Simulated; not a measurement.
# I_O (+1) in a 40-atom cell of CaZnSi2O6 (C2/c)

Wanted: the geometry of I_O at charge +1 in CaZnSi2O6 (C2/c), and the states that it brings. We take a cell of 40 host atoms with 1 O taken out and 1 I put in.

Program: an electronic-structure code. Level of theory: plane-wave PAW DFT, PBEsol; relaxation and single points of a defect supercell at fixed charge in a uniform background. Results are calculated unless marked as measured.

## (1) Starting point

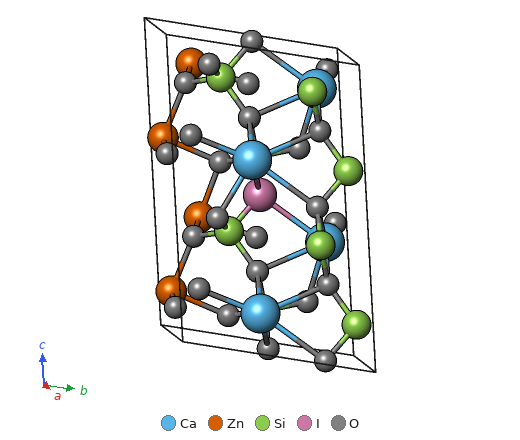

The starting structure, seen slightly off an axis (calcium blue, zinc orange, silicon green, iodine pink, oxygen grey). Some periodic images of atoms are drawn too.

The cell holds 40 atoms: 4 Ca, 4 Zn, 8 Si, 1 I and 23 O. Cell: a = 6.637 Å, b = 6.637 Å, c = 10.520 Å, α = 101.8°, β = 101.8°, γ = 84.5°. It derives from CaZnSi2O6 (space group C2/c). Nearest the centre at fractional (0.332, 0.370, 0.498): I9 at 0.00 Å, Si25 at 1.67 Å, Si8 at 1.69 Å, O16 at 2.58 Å, Ca22 at 2.59 Å, O32 at 2.65 Å, O12 at 2.65 Å, O33 at 2.68 Å. The cell carries charge +1.

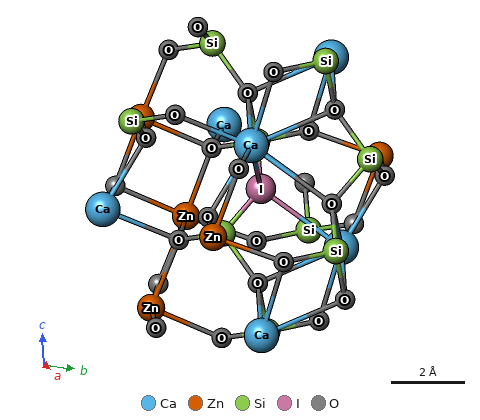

The atoms within 5 Å of the centre.

Structure file:

```xyz
40
Lattice="4.9119 -4.4640 0.0100 4.9119 4.4640 0.0100 -2.9301 0.0000 10.1042" Properties=species:S:1:pos:R:3 pbc="T T T"
Ca    3.8131    1.7946    3.7990
Ca    4.5456   -1.7946    1.2730
Zn    3.8131   -3.6213    3.7990
Zn    4.5456    3.6213    1.2730
Si    2.4755    0.8333    1.1689
Si    6.6157    0.8333    1.3771
Si    5.8832   -0.8333    3.9032
Si    1.7430   -0.8333    3.6949
I     1.9911    0.1717    5.0357
O     5.6351    0.1717    2.5623
O     6.3676   -0.1717    0.0363
O     2.7236   -0.1717    2.5097
O     3.0664    2.2387    1.6502
O     6.0248    2.2387    0.8957
O     5.2923   -2.2387    3.4218
O     2.3339   -2.2387    4.1763
O     0.1902   -0.7995    3.2544
O     7.4360   -0.7995    4.3436
O     8.1685    0.7995    1.8176
O     0.9227    0.7995    0.7284
Ca    2.3481    1.7946    8.8511
Ca    3.0806   -1.7946    6.3251
Zn    2.3481   -3.6213    8.8511
Zn    3.0806    3.6213    6.3251
Si    1.0105    0.8333    6.2210
Si    5.1507    0.8333    6.4292
Si    4.4182   -0.8333    8.9552
Si    0.2779   -0.8333    8.7470
O     0.5260    0.1717   10.0878
O     4.1701    0.1717    7.6144
O     4.9026   -0.1717    5.0884
O     1.2585   -0.1717    7.5618
O     1.6014    2.2387    6.7023
O     4.5597    2.2387    5.9478
O     3.8272   -2.2387    8.4739
O     0.8689   -2.2387    9.2284
O    -1.2748   -0.7995    8.3065
O     5.9709   -0.7995    9.3957
O     6.7035    0.7995    6.8697
O    -0.5423    0.7995    5.7805
```

The host's dielectric constants go in as inputs: principal values (3.23, 3.29, 3.39) for the electrons alone, principal values (8.80, 9.57, 11.25) with the ions, computed on the host (DFPT, PBEsol).

The cell's shortest repeat is 6.6 Å.

## (2) Relaxation, PBEsol

Each atom starts 0.08 Å or so off its site in a random direction. Forces are taken at one point at (¼, ¼, ¼). The cell holds 1 electron fewer than the neutral one, with a uniform background that keeps it neutral on the whole.

Input file qp1.relax/input.yaml:

```yaml
crystal:
  lattice:
    - [4.91185058, -4.46402304, 0.00995649]
    - [4.91185058, 4.46402304, 0.00995649]
    - [-1.46502732, 0.0, 5.05209785]
  atoms:
    - { symbol: Ca, position: [0.29899504, 0.70100496, 0.75] }
    - { symbol: Ca, position: [0.70100496, 0.29899504, 0.25] }
    - { symbol: Zn, position: [0.90560772, 0.09439228, 0.75] }
    - { symbol: Zn, position: [0.09439228, 0.90560772, 0.25] }
    - { symbol: Si, position: [0.19299258, 0.37965823, 0.23023289] }
    - { symbol: Si, position: [0.62034177, 0.80700742, 0.26976711] }
    - { symbol: Si, position: [0.80700742, 0.62034177, 0.76976711] }
    - { symbol: Si, position: [0.37965823, 0.19299258, 0.73023289] }
    - { symbol: O, position: [0.33188418, 0.37035756, 0.9953746] }
    - { symbol: O, position: [0.62964244, 0.66811582, 0.5046254] }
    - { symbol: O, position: [0.66811582, 0.62964244, 0.0046254] }
    - { symbol: O, position: [0.37035756, 0.33188418, 0.4953746] }
    - { symbol: O, position: [0.1098984, 0.61139228, 0.3252225] }
    - { symbol: O, position: [0.38860772, 0.8901016, 0.1747775] }
    - { symbol: O, position: [0.8901016, 0.38860772, 0.6747775] }
    - { symbol: O, position: [0.61139228, 0.1098984, 0.8252225] }
    - { symbol: O, position: [0.20490594, 0.02581285, 0.64371906] }
    - { symbol: O, position: [0.97418715, 0.79509406, 0.85628094] }
    - { symbol: O, position: [0.79509406, 0.97418715, 0.35628094] }
    - { symbol: O, position: [0.02581285, 0.20490594, 0.14371906] }
  supercell: [1, 1, 2]
  defects: [{ substitution: { at: 8, symbol: I } }]
total_charge: 1
basis:
  ecutwfc: 420
  xc_grid: 2
hamiltonian:
  xc: pbesol
  pseudopotentials: { kind: paw, paw: { folder: soft_1 }, xc_functional: pbe }
kpoints:
  mp_grid: { grid: [1, 1, 1], shift: [0.25, 0.25, 0.25] }
scf:
  occupations: { method: fixed }
  max_iter: 80
output:
  forces: true
  charged_corrections:
    epsilon: [[3.28, 0.0, 0.07], [0.0, 3.29, 0.0], [0.07, 0.0, 3.34]]
    static_epsilon: [[10.93, 0.0, -0.82], [0.0, 9.57, 0.0], [-0.82, 0.0, 9.12]]
relax:
  f_tol: 0.02
  max_steps: 80
  random_displacement: { amplitude: 0.08, seed: 525 }
checkpoint:
  write: "../qp1.relax.run"
  compress: false
  write_wavefunctions: true
  write_every: 100000
```

The run is started by

```bash
dft run input.yaml --threads 4 --pin off --max-ram 15073MiB --backend cpu --events-out ev --progress --plain --runs-dir out
```

Numbers of over 12 decimals in the logs are rounded to 6 here.

The program printed:

```text
[... repeated set-up lines and file paths are left out, and long positions are rounded to six places ...]
Engine: dft, aarch64-unknown-linux-gnu
Pseudopotentials: kind: paw
Pseudopotential: Ca, paw, valence charge 10, recommended cutoff 420 eV (normal), soft_1/Ca.paw
Pseudopotential: Zn, paw, valence charge 12, recommended cutoff 420 eV (normal), soft_1/Zn.paw
Pseudopotential: Si, paw, valence charge 4, recommended cutoff 420 eV (normal), soft_1/Si.paw
Pseudopotential: I, paw, valence charge 17, recommended cutoff 420 eV (normal), soft_1/I.paw
Pseudopotential: O, paw, valence charge 6, recommended cutoff 420 eV (normal), soft_1/O.paw
Functional definition: PBEsol
  exchange = pbesol_x
  correlation = pbesol_c
Crystal: 40 atoms, lattice volume = 443.362 Å³
Basis set: ecut = 420 eV, 8653 PW (Γ), exchange–correlation on 90×90×144 points (8 copies of the dense FFT grid, shifted against one another)
Bands: 177, of which v1, the nominal top of the filled ones, is band 137 counted from 1 (136 counted from 0)
Symmetry: 1 space group operations
k-points: 1
Non-local potential: Ca, projectors of the file, l = 0: 3, l = 1: 2, l = 2: 2
Non-local potential: Zn, projectors of the file, l = 0: 2, l = 1: 2, l = 2: 3, l = 3: 1
Non-local potential: Si, projectors of the file, l = 0: 2, l = 1: 2, l = 2: 1
Non-local potential: I, projectors of the file, l = 0: 2, l = 1: 2, l = 2: 2, l = 3: 1
Non-local potential: O, projectors of the file, l = 0: 2, l = 1: 2, l = 2: 1
PAW form: soft (Blöchl's): semilocal exchange-correlation on the pseudo side does not see the compensation charge
PAW frozen core: Ca, regenerated for the run's functional, and the local potential with it (the file was generated under x = pbe(κ = 0.804, μ = 0.219515), c = pbe(β = 0.066725))
PAW frozen core: Zn, regenerated for the run's functional, and the local potential with it (the file was generated under x = pbe(κ = 0.804, μ = 0.219515), c = pbe(β = 0.066725))
PAW frozen core: Si, regenerated for the run's functional, and the local potential with it (the file was generated under x = pbe(κ = 0.804, μ = 0.219515), c = pbe(β = 0.066725))
PAW frozen core: I, regenerated for the run's functional, and the local potential with it (the file was generated under x = pbe(κ = 0.804, μ = 0.219515), c = pbe(β = 0.066725))
PAW frozen core: O, regenerated for the run's functional, and the local potential with it (the file was generated under x = pbe(κ = 0.804, μ = 0.219515), c = pbe(β = 0.066725))
PAW one-centre angular grid: Ca, 110 points (default); XC on 64 Gauss nodes
PAW one-centre angular grid: Zn, 590 points (default); XC on 64 Gauss nodes
PAW one-centre angular grid: Si, 110 points (default); XC on 64 Gauss nodes
PAW one-centre angular grid: I, 590 points (default); XC on 64 Gauss nodes
PAW one-centre angular grid: O, 110 points (default); XC on 64 Gauss nodes
Initial density: superposition of atomic densities (chi_scale 0.1, normalization cell, long waves kept (reshape's long-wave potential 0.36 eV rms))
Initial wavefunctions: pseudopotential atomic-orbital guess
Functional: x = pbesol(κ = 0.804, μ = 0.123457), c = pbesol(β = 0.046)
SCF iter   1: F=—  HF=-45655.766322 eV  |F-HF|=—  |Δ(HF+E_count)|=         —  Δρ=1.12e-1  dr2=6.19e1  ethr=3.10e-3  ⟨swp⟩=14.0  Hψ=685  notcnv=0  defer=38
preconditioner: auto → Resta (q_TF=auto, 2.518 Å⁻¹)  ε∞=4.1  [insulator: Δε(μ)=3.498 eV  Ē_g=16.105 eV  n_scr=128 (ndim 8)  ℏωp=28.2 eV  f_vac=0.000  ε∞_Penn≈4.1]
SCF iter   2: F=—  HF=-45637.850304 eV  |F-HF|=—  |Δ(HF+E_count)|=    1.79e1  Δρ=4.18e-2  dr2=1.10e1  ethr=3.10e-3  ⟨swp⟩=8.0  Hψ=343  notcnv=0  defer=38
SCF iter   3: F=—  HF=-45634.449150 eV  |F-HF|=—  |Δ(HF+E_count)|=    3.40e0  Δρ=2.03e-2  dr2=1.81e0  ethr=3.10e-3  ⟨swp⟩=7.0  Hψ=337  notcnv=0  defer=37
SCF iter   4: F=—  HF=-45633.961750 eV  |F-HF|=—  |Δ(HF+E_count)|=   4.87e-1  Δρ=9.58e-3  dr2=2.69e-1  ethr=6.59e-4  ⟨swp⟩=7.0  Hψ=253  notcnv=0  defer=38
SCF iter   5: F=—  HF=-45633.957408 eV  |F-HF|=—  |Δ(HF+E_count)|=   4.34e-3  Δρ=3.27e-3  dr2=3.48e-2  ethr=9.81e-5  ⟨swp⟩=5.0  Hψ=283  notcnv=0  defer=38
SCF iter   6: F=—  HF=-45633.955724 eV  |F-HF|=—  |Δ(HF+E_count)|=   1.68e-3  Δρ=1.36e-3  dr2=6.90e-3  ethr=1.27e-5  ⟨swp⟩=6.0  Hψ=285  notcnv=0  defer=38
SCF iter   7: F=—  HF=-45633.955469 eV  |F-HF|=—  |Δ(HF+E_count)|=   2.55e-4  Δρ=4.67e-4  dr2=7.44e-4  ethr=2.52e-6  ⟨swp⟩=3.0  Hψ=314  notcnv=0  defer=38
SCF iter   8: F=—  HF=-45633.956100 eV  |F-HF|=—  |Δ(HF+E_count)|=   6.31e-4  Δρ=2.91e-4  dr2=2.78e-4  ethr=2.71e-7  ⟨swp⟩=3.0  Hψ=270  notcnv=0  defer=38
SCF iter   9: F=—  HF=-45633.956086 eV  |F-HF|=—  |Δ(HF+E_count)|=   1.46e-5  Δρ=8.40e-5  dr2=2.27e-5  ethr=1.02e-7  ⟨swp⟩=3.0  Hψ=268  notcnv=0  defer=38
SCF iter  10: F=-45633.956084 eV  HF=-45633.956086 eV  |F-HF|=1.78e-6  |Δ(HF+E_count)|=   6.17e-8  Δρ=3.87e-5  dr2=4.30e-6  ethr=3.65e-9  ⟨swp⟩=6.0  Hψ=614  notcnv=0
SCF 1 converged in 10 iterations: F = -45633.956084 eV  dr2 = 4.30e-6
  greatest PAW one-centre occupation: 1.001 electrons in one spin orbital (limit 2), on the I atom at site 8 (counted from 0), in its partial waves of l = 2
relax step   1: F+E_penalty+E_count = -45633.95608410 eV  Δ(F+E_penalty+E_count) = +0.000e0 eV  max|allowed force component| = 2.940e1 eV/Å  Δτ_max = 0.0000 Å  (10 SCF iters, dr2 threshold 1.00e-5 eV, accepted)
[... the SCF cycles and remarks between the steps are left out from here to the last step ...]
relax step   2: F+E_penalty+E_count = -45645.43721864 eV  Δ(F+E_penalty+E_count) = -1.148e1 eV  max|allowed force component| = 1.060e1 eV/Å  Δτ_max = 0.1948 Å  (7 SCF iters, dr2 threshold 1.00e-4 eV, accepted)
relax step   3: F+E_penalty+E_count = -45650.52115377 eV  Δ(F+E_penalty+E_count) = -5.084e0 eV  max|allowed force component| = 2.515e0 eV/Å  Δτ_max = 0.1929 Å  (7 SCF iters, dr2 threshold 1.00e-4 eV, accepted)
relax step   4: F+E_penalty+E_count = -45651.97380707 eV  Δ(F+E_penalty+E_count) = -1.453e0 eV  max|allowed force component| = 1.572e0 eV/Å  Δτ_max = 0.2000 Å  (7 SCF iters, dr2 threshold 1.00e-4 eV, accepted)
relax step   5: F+E_penalty+E_count = -45652.44921988 eV  Δ(F+E_penalty+E_count) = -4.754e-1 eV  max|allowed force component| = 9.125e-1 eV/Å  Δτ_max = 0.2000 Å  (7 SCF iters, dr2 threshold 1.00e-4 eV, accepted)
relax step   6: F+E_penalty+E_count = -45652.72816903 eV  Δ(F+E_penalty+E_count) = -2.789e-1 eV  max|allowed force component| = 8.746e-1 eV/Å  Δτ_max = 0.2000 Å  (7 SCF iters, dr2 threshold 1.00e-4 eV, accepted)
[...]
SCF iter   5: F=—  HF=-45653.344290 eV  |F-HF|=—  |Δ(HF+E_count)|=   5.78e-7  Δρ=1.18e-5  dr2=5.85e-7  ethr=1.95e-9  ⟨swp⟩=2.0  Hψ=264  notcnv=0  defer=38
SCF iter   6: F=—  HF=-45653.344290 eV  |F-HF|=—  |Δ(HF+E_count)|=   1.50e-7  Δρ=8.91e-6  dr2=2.17e-7  ethr=3.65e-11  ⟨swp⟩=5.0  Hψ=659  notcnv=0
SCF iter   7: F=-45653.344290 eV  HF=-45653.344290 eV  |F-HF|=2.93e-9  |Δ(HF+E_count)|=   6.99e-8  Δρ=1.82e-6  dr2=1.35e-8  ethr=3.65e-11  ⟨swp⟩=4.0  Hψ=541  notcnv=0
SCF 16 converged in 7 iterations: F = -45653.344290 eV  dr2 = 1.35e-8
relax step  16: F+E_penalty+E_count = -45653.34429013 eV  Δ(F+E_penalty+E_count) = -4.276e-4 eV  max|allowed force component| = 9.216e-3 eV/Å  Δτ_max = 0.0097 Å  (7 SCF iters, accepted)
NSCF: frozen V_eff on 1 k-points
the band table was solved once a step of the walk had ended and its energy, with any forces and stress, was formed, with the checks that follow a solve (899 applications of the Hamiltonian). They found nothing against the state; [...]
SCF converged after 7 iterations
Free energy (F): -45653.344290 eV
Harris-Foulkes:  -45653.344290 eV  (|F-HF|=2.93e-9)
Internal energy: -45653.344290 eV  (E = F + TS)
E sigma→0 (E₀):  -45653.344290 eV
Fermi energy:    7.981252 eV
--- Per-component energies (eV) ---
  E_band       = -612.520628
  E_kinetic    = 6061.865101
  E_local      = -20736.499714  (includes V_loc(G=0)·N_el)
  E_nonlocal   = 5186.632896
  E_hartree    = 7833.978375
  E_xc         = -3017.525821
  E_vxc        = -3443.960142  (∫ρ·V_xc dr)
  E_paw        = -23140.805767  (= ΣΔE_a)
  E_vpaw       = -3348.526844  (= ΣTr[D̂ρ^β])
  E_aug_tail   = 0.014914  (compensation charges beyond the density's cutoff)
  E_ewald      = -17846.145118
  E_core_change = 5.140845  (= ΣΔE_core)
  E_smearing   = -0.000000  (= −TS)
  E_closure    = -0.000000  (closes the sum)
  E_deformation_potential = 16.728435  (in the stress; not in F)
  Σ components = -45653.344290   (vs F -45653.344290, Δ=0.00e0)
--- Forces (eV/Å), atoms counted from 1 ---
  atom   1  Ca    -0.00043278     0.00202587     0.00172400
  atom   2  Ca     0.00093427     0.00208720     0.00173293
  atom   3  Zn     0.00192097    -0.00188482    -0.00406423
  atom   4  Zn     0.00165456    -0.00047548    -0.00098062
  atom   5  Si     0.00019620    -0.00278707     0.00576158
  atom   6  Si    -0.00210967     0.00921550     0.00241852
  atom   7  Si     0.00127876    -0.00162383    -0.00451013
  atom   8  Si    -0.00487997    -0.00504017    -0.00007787
  atom   9  I      0.00173595     0.00050561    -0.00373359
  atom  10  O      0.00032853    -0.00068768    -0.00223248
  atom  11  O      0.00016247    -0.00237526    -0.00086634
  atom  12  O     -0.00213755     0.00528517     0.00055847
  atom  13  O     -0.00080231     0.00076078    -0.00054768
  atom  14  O     -0.00087699     0.00285922    -0.00186532
  atom  15  O      0.00089333     0.00128721     0.00100106
  atom  16  O      0.00179225    -0.00082002    -0.00087661
  atom  17  O     -0.00111044     0.00227597    -0.00410099
  atom  18  O     -0.00180508    -0.00073350     0.00217406
  atom  19  O     -0.00001973    -0.00256371    -0.00530492
  atom  20  O     -0.00210316    -0.00073023    -0.00137025
  atom  21  Ca     0.00078276    -0.00180838     0.00317997
  atom  22  Ca     0.00121498    -0.00371839    -0.00307101
  atom  23  Zn    -0.00026262    -0.00349327     0.00027691
  atom  24  Zn     0.00139009     0.00115662    -0.00222317
  atom  25  Si    -0.00175645     0.00055742    -0.00373398
  atom  26  Si     0.00166414     0.00545558    -0.00613792
  atom  27  Si     0.00325071     0.00233301     0.00411366
  atom  28  Si     0.00140480    -0.00076527     0.00107137
  atom  29  O      0.00014777    -0.00019576    -0.00256468
  atom  30  O     -0.00176668    -0.00364569     0.00074164
  atom  31  O      0.00256573    -0.00050402     0.00279635
  atom  32  O      0.00010978    -0.00338638     0.00270657
  atom  33  O     -0.00106271     0.00325585     0.00576698
  atom  34  O      0.00135996     0.00047612     0.00280111
  atom  35  O     -0.00181741     0.00022296    -0.00130421
  atom  36  O      0.00084272    -0.00223100    -0.00024076
  atom  37  O     -0.00139266     0.00092976     0.00124912
  atom  38  O      0.00099874    -0.00023701     0.00209089
  atom  39  O      0.00236880     0.00003451     0.00424104
  atom  40  O     -0.00479855    -0.00104479     0.00341303
  max |Σ_I F_I| component: 1.37e-4 eV/Å
--- Charged-cell corrections in eV (Makov–Payne, q = +1.000 e, ε = [[10.930, 0.000, -0.820], [0.000, 9.570, 0.000], [-0.820, 0.000, 9.120]]) ---
  F (periodic)     = -45653.344290  (uncorrected; the corrections below are reported, never added to it)
  E_corr1          = +0.249257  (monopole, q²α_M/2ε̄L, of the cell on which ε is isotropic)
  F Makov-Payne    = -45653.095033  (F + E_corr1; no measured alignment; for a localised charge, not one spread in a band: unchecked)
  no potential alignment in this run, which stands beside a crystal: run the host's input off dft write-host-input, and read the two finished runs by dft place-levels (neither reads a slab, a wire or a sheet, whose cell leaves a vacuum)
--- Band table (eV) ---
  k-point 0: bands = ["-35.8046", "-35.7642", "-35.7412", "-35.6366", [... 169 left out ...] "16.8684", "16.9501", "17.1037", "17.1999"]
--- Relaxed structure (16 steps of the walk, 13 accepted, 0 SCFs on fresh bases) ---
  F+E_penalty+E_count = -45653.34429013 eV   max|allowed force component| = 9.216e-3 eV/Å
  atoms:
    - { symbol: Ca, position: [0.330137, 0.776104, 0.379835] }
    - { symbol: Ca, position: [0.728946, 0.313940, 0.127686] }
    - { symbol: Zn, position: [0.900620, 0.094555, 0.381369] }
    - { symbol: Zn, position: [0.062667, 0.882953, 0.119708] }
    - { symbol: Si, position: [0.203237, 0.388633, 0.107145] }
    - { symbol: Si, position: [0.647234, 0.801759, 0.140106] }
    - { symbol: Si, position: [0.821369, 0.623464, 0.391324] }
    - { symbol: Si, position: [0.403560, 0.096968, 0.264184] }
    - { symbol: I, position: [0.316969, 0.413833, 0.473613] }
    - { symbol: O, position: [0.662985, 0.653511, 0.247904] }
    - { symbol: O, position: [0.663220, 0.639615, -5.793197905307125e-5] }
    - { symbol: O, position: [0.413270, 0.304877, 0.205632] }
    - { symbol: O, position: [0.126615, 0.610342, 0.177985] }
    - { symbol: O, position: [0.411757, 0.907934, 0.121927] }
    - { symbol: O, position: [0.874161, 0.381716, 0.351837] }
    - { symbol: O, position: [0.592210, 0.045280, 0.377343] }
    - { symbol: O, position: [0.186564, 0.040221, 0.292207] }
    - { symbol: O, position: [0.990917, 0.799220, 0.433016] }
    - { symbol: O, position: [0.801435, 0.983368, 0.176789] }
    - { symbol: O, position: [0.038303, 0.212488, 0.068670] }
    - { symbol: Ca, position: [0.305238, 0.708391, 0.881336] }
    - { symbol: Ca, position: [0.673779, 0.263436, 0.639302] }
    - { symbol: Zn, position: [0.908703, 0.094115, 0.882046] }
    - { symbol: Zn, position: [0.093956, 0.899174, 0.633326] }
    - { symbol: Si, position: [0.140906, 0.385501, 0.644279] }
    - { symbol: Si, position: [0.620609, 0.807046, 0.641544] }
    - { symbol: Si, position: [0.805403, 0.617561, 0.880359] }
    - { symbol: Si, position: [0.375827, 0.200089, 0.870222] }
    - { symbol: O, position: [0.311800, 0.403889, 0.981743] }
    - { symbol: O, position: [0.621200, 0.664036, 0.753978] }
    - { symbol: O, position: [0.669220, 0.663292, 0.500963] }
    - { symbol: O, position: [0.354563, 0.331230, 0.748686] }
    - { symbol: O, position: [0.066066, 0.619212, 0.691123] }
    - { symbol: O, position: [0.394162, 0.914239, 0.603379] }
    - { symbol: O, position: [0.880778, 0.383275, 0.837480] }
    - { symbol: O, position: [0.607326, 0.121738, 0.920765] }
    - { symbol: O, position: [0.207748, 0.026291, 0.832270] }
    - { symbol: O, position: [0.976253, 0.789180, 0.932175] }
    - { symbol: O, position: [0.801891, 0.965959, 0.693112] }
    - { symbol: O, position: [-0.007151, 0.198532, 0.583792] }
```

Wall time 54 s (4 threads of Arm Neoverse V2, shared host); peak memory 0.81 GiB.

(Part 1 of 2 ends here.)

[Logs are printed without paths, hosts, clocks, repeated set-up lines and the standing remarks that a program may print on its own settings, such as how far it seeks lower states.]

[Hosts, paths, dates, database ids (printed as entryN), source tags and the programs' standing remarks are cut or masked in the printed files.]

[A defect's name tells the site on which it was built; relaxed atoms can leave that site.]

[For some hosts the program warned that the k-mesh of the response run may be too coarse for force constants and the static dielectric constant; such warnings are not shown here.]
